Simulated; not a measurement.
# CH₄Cl₂Si: one molecule under many settings, part 2 of 2

Gaussian basis; the settings change from run to run. The steps go on from the part before.

### Step 7. wB97X/def2-mTZVP

Set apart from the defaults: unrestricted orbitals.

in.yaml reads:

```yaml
crystal:
  periodic: [false, false, false]
  atoms:
    - {symbol: C, position_ang: [-0.168190, 1.000114, -0.142976]}
    - {symbol: Si, position_ang: [0.058122, -0.802729, 0.188931]}
    - {symbol: Cl, position_ang: [1.964678, -1.153608, 0.852681]}
    - {symbol: Cl, position_ang: [-0.248001, -1.870346, -1.533020]}
    - {symbol: H, position_ang: [-1.182569, 1.191419, -0.501005]}
    - {symbol: H, position_ang: [-0.003386, 1.573941, 0.772071]}
    - {symbol: H, position_ang: [0.539945, 1.340051, -0.901053]}
    - {symbol: H, position_ang: [-0.868499, -1.335942, 1.208573]}
basis:
  gaussian: {orbitals: def2-mTZVP}
magnetization: {spin_polarized: true, initial_magnetization: 0}
hamiltonian: {xc: {name: wB97X}}
```

Command:

```
$ dft run in.yaml --threads 2 --pin off --events-out ev --progress --plain --max-ram 32768MiB --backend cpu
```

Log, cut to the lines that bear on the results:

```text
Functional definition: wB97X
  name "wB97X"
  cite "Chai & Head-Gordon, J. Chem. Phys. 128, 084106 (2008) doi:10.1063/1.2834918"
  cite "Becke, J. Chem. Phys. 107, 8554 (1997) doi:10.1063/1.475007"
[...]
  # The coefficients of nought are those of the uniform gas.
[...]
      + exact_x_lr(omega)
[...]
      + integral(e_c_pw_opposite_spin*poly(b97_u_opposite, 1, cos1, cos2, cos3, cos4))
872 factors; integrals over basis functions are off by at most 1.1e-3 eV
277 factors; integrals over basis functions are off by at most 6.0e-6 eV
[...]
mean field -34028.69801409 eV, -1250.5315865380 hartree, gradient 6.9e-5 eV, S^2 0.000000; 0 other end points of the search recorded, 0 dependent functions left out
reference -34028.69798300 eV, -1250.5315853954 hartree; 29, 29 occupied and 68, 68 virtual orbitals, 872 factors
Total energy: -34028.69798300 eV, -1250.5315853954 hartree
```

Wall time 8.5 s (2 threads, shared host).

⟨S²⟩ 0.000.

### Step 8. wB97/cc-pVTZ

This run has coordinates scaled by 0.92, the search for lower states set to off.

in.yaml reads:

```yaml
crystal:
  periodic: [false, false, false]
  atoms:
    - {symbol: C, position_ang: [-0.154735, 0.920104, -0.131538]}
    - {symbol: Si, position_ang: [0.053473, -0.738511, 0.173817]}
    - {symbol: Cl, position_ang: [1.807504, -1.061319, 0.784466]}
    - {symbol: Cl, position_ang: [-0.228161, -1.720718, -1.410379]}
    - {symbol: H, position_ang: [-1.087964, 1.096106, -0.460925]}
    - {symbol: H, position_ang: [-0.003115, 1.448026, 0.710305]}
    - {symbol: H, position_ang: [0.496750, 1.232847, -0.828969]}
    - {symbol: H, position_ang: [-0.799019, -1.229067, 1.111887]}
basis:
  gaussian: {orbitals: cc-pVTZ}
hamiltonian: {xc: {name: wB97}}
scf: {lower_state_search: off}
output: {forces: true}
```

Same command.

Log, cut to the lines that bear on the results:

```text
Functional definition: wB97
  name "wB97"
  cite "Chai & Head-Gordon, J. Chem. Phys. 128, 084106 (2008) doi:10.1063/1.2834918"
  cite "Becke, J. Chem. Phys. 107, 8554 (1997) doi:10.1063/1.475007"
[...]
  # The coefficients of nought are those of the uniform gas.
[...]
      + integral(e_c_pw_opposite_spin*poly(b97_u_opposite, 1, cos1, cos2, cos3, cos4))
[...]
1225 factors; their error is unknown
345 factors; integrals over basis functions are off by at most 1.9e-5 eV
[...]
mean field -34028.10222288 eV, -1250.5096916146 hartree, gradient 4.2e-6 eV, S^2 0.000000; 0 other end points of the search recorded, 0 dependent functions left out
[...]
reference -34028.10221382 eV, -1250.5096912819 hartree; 29, 29 occupied and 159, 159 virtual orbitals, 1225 factors
Total energy: -34028.10221382 eV, -1250.5096912819 hartree
Atom 0 at    -0.154735     0.920104    -0.131538 Å, force    -0.219843     0.526703     0.046117 eV/Å
Atom 1 at     0.053473    -0.738511     0.173817 Å, force    -1.222213    -0.062760     1.152645 eV/Å
Atom 2 at     1.807504    -1.061319     0.784466 Å, force     4.756142    -0.873610     1.760353 eV/Å
Atom 3 at    -0.228161    -1.720718    -1.410379 Å, force    -0.863391    -2.694280    -4.298851 eV/Å
Atom 4 at    -1.087964     1.096106    -0.460925 Å, force    -3.479264     0.785950    -1.242174 eV/Å
Atom 5 at    -0.003115     1.448026     0.710305 Å, force     0.542005     2.090237     3.098830 eV/Å
Atom 6 at     0.496750     1.232847    -0.828969 Å, force     2.440165     1.243756    -2.634041 eV/Å
Atom 7 at    -0.799019    -1.229067     1.111887 Å, force    -1.953601    -1.015996     2.117122 eV/Å
Dipole moment:    -0.143106     0.302475     0.041860 e Å
Checks for a lower state left out: stability, starts, cluster_reference, orbital_swaps, neighbouring_geometries, increment
```

Run time: 6 s. Hardware: 2 threads, shared host.

Largest force 5.146 eV/Å, dipole 1.62 D.

### Step 9. B97M-V/cc-pVDZ

This run has atoms shaken by 0.03 Å, density fitting with cc-pVTZ-jkfit.

in.yaml reads:

```yaml
crystal:
  periodic: [false, false, false]
  atoms:
    - {symbol: C, position_ang: [-0.177887, 0.986610, -0.147062]}
    - {symbol: Si, position_ang: [0.083594, -0.782010, 0.222403]}
    - {symbol: Cl, position_ang: [1.965806, -1.180452, 0.885134]}
    - {symbol: Cl, position_ang: [-0.281394, -1.883094, -1.499683]}
    - {symbol: H, position_ang: [-1.160856, 1.162598, -0.487564]}
    - {symbol: H, position_ang: [0.055247, 1.546306, 0.775159]}
    - {symbol: H, position_ang: [0.509947, 1.328275, -0.873800]}
    - {symbol: H, position_ang: [-0.861330, -1.346172, 1.205339]}
basis:
  gaussian: {orbitals: cc-pVDZ, fitting: {mean_field: cc-pVTZ-jkfit}}
hamiltonian: {xc: {name: B97M-V}}
output: {forces: true}
```

Same command.

Log, cut to the lines that bear on the results:

```text
Functional definition: B97M-V
  name "B97M-V"
  cite "Mardirossian & Head-Gordon, J. Chem. Phys. 142, 074111 (2015) doi:10.1063/1.4907719"
  cite "Becke, J. Chem. Phys. 107, 8554 (1997) doi:10.1063/1.475007"
  cite "Vydrov & Van Voorhis, J. Chem. Phys. 133, 244103 (2010) doi:10.1063/1.3521275"
  # Of w^i u^j: cxij and so on, Table III.
[...]
  gx(w, u) = cx00 + cx01*u + cx02*u^2 + (cx10 + cx11*u)*w
  gss(w, u) = css00 + css02*u^2 + css10*w + (css32*w^3 + css42*w^4)*u^2
  gos(w, u) = cos00 + cos01*u + cos03*u^3 + cos10*w + cos32*w^3*u^2
[...]
      + integral(e_c_pw_mod_opposite_spin*gos(b97_w_opposite, b97_u_opposite)) + vv10(b, c)
562 factors; integrals over basis functions are off by at most 6.0e-2 eV
[...]
mean field -34020.06449893 eV, -1250.2143107076 hartree, gradient 3.3e-5 eV, S^2 0.000000; 0 other end points of the search recorded, 0 dependent functions left out
[...]
reference -34020.06454304 eV, -1250.2143123288 hartree; 29, 29 occupied and 59, 59 virtual orbitals, 562 factors
Total energy: -34020.06454304 eV, -1250.2143123288 hartree
Atom 0 at    -0.177887     0.986610    -0.147062 Å, force     0.945504    -0.091870     1.651924 eV/Å
Atom 1 at     0.083594    -0.782010     0.222403 Å, force    -0.765228    -0.576352    -0.347924 eV/Å
Atom 2 at     1.965806    -1.180452     0.885134 Å, force     0.698532    -0.033829     0.205334 eV/Å
Atom 3 at    -0.281394    -1.883094    -1.499683 Å, force     0.076290    -0.077091    -0.181047 eV/Å
Atom 4 at    -1.160856     1.162598    -0.487564 Å, force    -1.427310     0.324985    -0.310440 eV/Å
Atom 5 at     0.055247     1.546306     0.775159 Å, force    -0.353087     0.033434    -0.179263 eV/Å
Atom 6 at     0.509947     1.328275    -0.873800 Å, force     0.921758     0.383794    -1.100631 eV/Å
Atom 7 at    -0.861330    -1.346172     1.205339 Å, force    -0.096460     0.036929     0.262046 eV/Å
Dipole moment:    -0.157384     0.453397     0.123357 e Å
```

Run time: 6.5 s. Hardware: 2 threads, shared host.

Largest force 1.906 eV/Å, dipole 2.38 D.

### Step 10. B97/x2c-TZVPPall

Options: charge +1, multiplicity 2, restricted open-shell orbitals, atoms shaken by 0.08 Å, density fitting with cc-pVTZ-jkfit.

in.yaml reads:

```yaml
crystal:
  periodic: [false, false, false]
  atoms:
    - {symbol: C, position_ang: [-0.066369, 1.159413, -0.092693]}
    - {symbol: Si, position_ang: [0.069288, -0.752776, 0.228873]}
    - {symbol: Cl, position_ang: [1.994763, -1.078136, 0.771967]}
    - {symbol: Cl, position_ang: [-0.288202, -1.894656, -1.506714]}
    - {symbol: H, position_ang: [-1.219764, 1.234138, -0.397825]}
    - {symbol: H, position_ang: [0.007809, 1.434237, 0.816618]}
    - {symbol: H, position_ang: [0.495470, 1.299923, -0.994048]}
    - {symbol: H, position_ang: [-0.914511, -1.271905, 1.166636]}
basis:
  gaussian: {orbitals: x2c-TZVPPall, fitting: {mean_field: cc-pVTZ-jkfit}}
total_charge: 1
magnetization: {spin_polarized: false, initial_magnetization: 1}
hamiltonian: {xc: {name: B97}}
output: {forces: true}
```

The command is unchanged.

Log, cut to the lines that bear on the results:

```text
Functional definition: B97
  name "B97"
  cite "Becke, J. Chem. Phys. 107, 8554 (1997) doi:10.1063/1.475007"
[...]
      + integral(e_c_pw_opposite_spin*poly(b97_u_opposite, cos0, cos1, cos2))
562 factors; integrals over basis functions are off by at most 1.4e0 eV
[...]
mean field -34108.00543459 eV, -1253.4460804846 hartree, gradient 1.2e-5 eV, S^2 0.750000; 7 other end points of the search recorded, 0 dependent functions left out
[...]
reference -34108.00545795 eV, -1253.4460813434 hartree; 29, 28 occupied and 184, 185 virtual orbitals, 562 factors
Total energy: -34108.00545795 eV, -1253.4460813434 hartree
Relativity: scalar
Atom 0 at    -0.066369     1.159413    -0.092693 Å, force    -4.897678    -2.638814    -7.066450 eV/Å
Atom 1 at     0.069288    -0.752776     0.228873 Å, force     0.609693    -1.810776    -1.454005 eV/Å
Atom 2 at     1.994763    -1.078136     0.771967 Å, force    -0.142476     0.199864     0.194037 eV/Å
Atom 3 at    -0.288202    -1.894656    -1.506714 Å, force     0.012598     0.875668     0.772320 eV/Å
Atom 4 at    -1.219764     1.234138    -0.397825 Å, force     2.196543    -0.235409     0.584561 eV/Å
Atom 5 at     0.007809     1.434237     0.816618 Å, force     1.582584     2.814489     6.302576 eV/Å
Atom 6 at     0.495470     1.299923    -0.994048 Å, force     1.007890     0.691218     0.135856 eV/Å
Atom 7 at    -0.914511    -1.271905     1.166636 Å, force    -0.369154     0.103760     0.531106 eV/Å
Dipole moment:    -0.412525     0.666002     0.195808 e Å
```

Run time: 32 s. Hardware: 2 threads, shared host; peak memory 0.72 GiB.

Largest force 8.994 eV/Å.

### Step 11. The runs in one table

| level | charge | multiplicity | geometry | functions | energy (eV) | time |
| --- | --- | --- | --- | --- | --- | --- |
| wB97M-V/def2-SVPD | 0 | 1 | relaxed | 130 | -34015.359 | 40 s |
| LC-wPBE/def2-mTZVP | -1 | 2 | scaled | 97 | -34017.274 | 11 s |
| PBE-QIDH/def2-mTZVP | 0 | 1 | shaken | 97 | -34002.666 | 7 s |
| revPBE/6-31++G** | -1 | 2 | relaxed | 112 | -34020.316 | 11 s |
| rPW86-PBE/def2-TZVP | 0 | 1 | relaxed, point charge | 166 | -34061.403 | 4.2 s |
| wB97X/def2-mTZVP | 0 | 1 | relaxed | 97 | -34028.698 | 8.5 s |
| wB97/cc-pVTZ | 0 | 1 | scaled | 188 | -34028.102 | 6 s |
| B97M-V/cc-pVDZ | 0 | 1 | shaken | 88 | -34020.065 | 6.5 s |
| B97/x2c-TZVPPall | 1 | 2 | shaken | 213 | -34108.005 | 32 s |

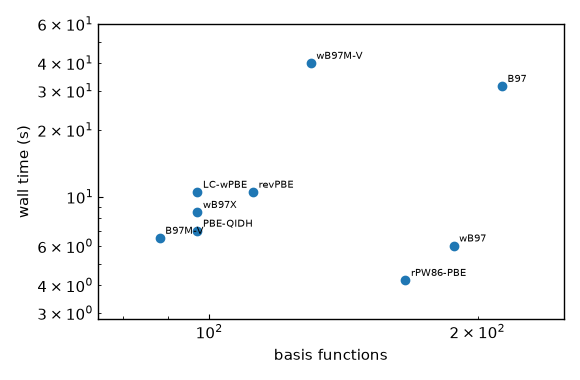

Wall time against the number of basis functions (shared host).

### Step 12. What came out

This closing draws on all 2 parts.

```
                                         quantity                       value
                                             runs                           9
                                         quickest  rPW86-PBE/def2-TZVP, 4.2 s
                                          slowest     wB97M-V/def2-SVPD, 40 s
spread of total energies, same state and geometry                     13.3 eV
```

Run time spans a factor of 9, from rPW86-PBE/def2-TZVP to wB97M-V/def2-SVPD. The jobs differ in tasks and options as well as level. Total energies at one charge and spin differ by 13 eV between levels, so only differences within one level mean anything.
